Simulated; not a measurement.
# Infrared spectrum of NaLaS₂ from first principles

NaLaS₂ in the trigonal space group R3̄m, a = 4.152 Å and c = 19.159 Å. Zone-centre modes computed with LDA by linear response (a plane-wave cutoff of 420 eV and 9 × 9 × 9 k-points), at the computed lattice constants. Each line is drawn with a width of 12 cm⁻¹, chosen for the plot; the lines are those of transverse modes, and the longitudinal ones of polar modes lie higher.

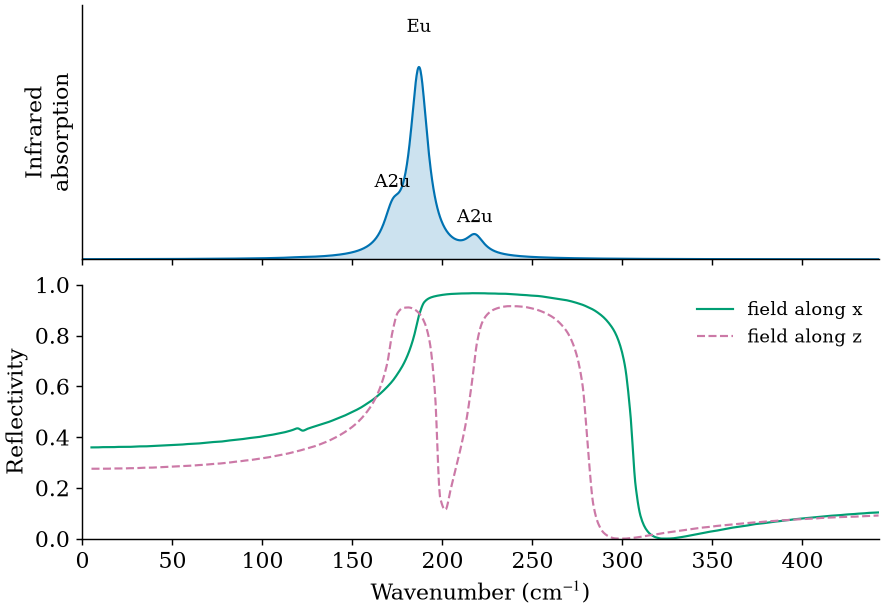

Of the 12 modes at the zone centre three are acoustic. The other 9 lie at six frequencies. In the infrared spectrum the Eu mode at 187.0 cm⁻¹ stands out. With the field along x more than 80 % of the light is reflected from about 185 to 295 cm⁻¹: the reststrahlen band. The reflectivity treats each mode as an oscillator whose damping is assumed to be 2 % of its frequency.

The structure is taken as given: this run doesn't tell whether it is the form that the compound takes at room conditions.

The run (DFPT phonons, LDA, NaLaS2, 4 atoms, k-mesh 9×9×9, cutoff 420 eV) took 4.2 min on 2 threads of Arm Neoverse V2, shared host.
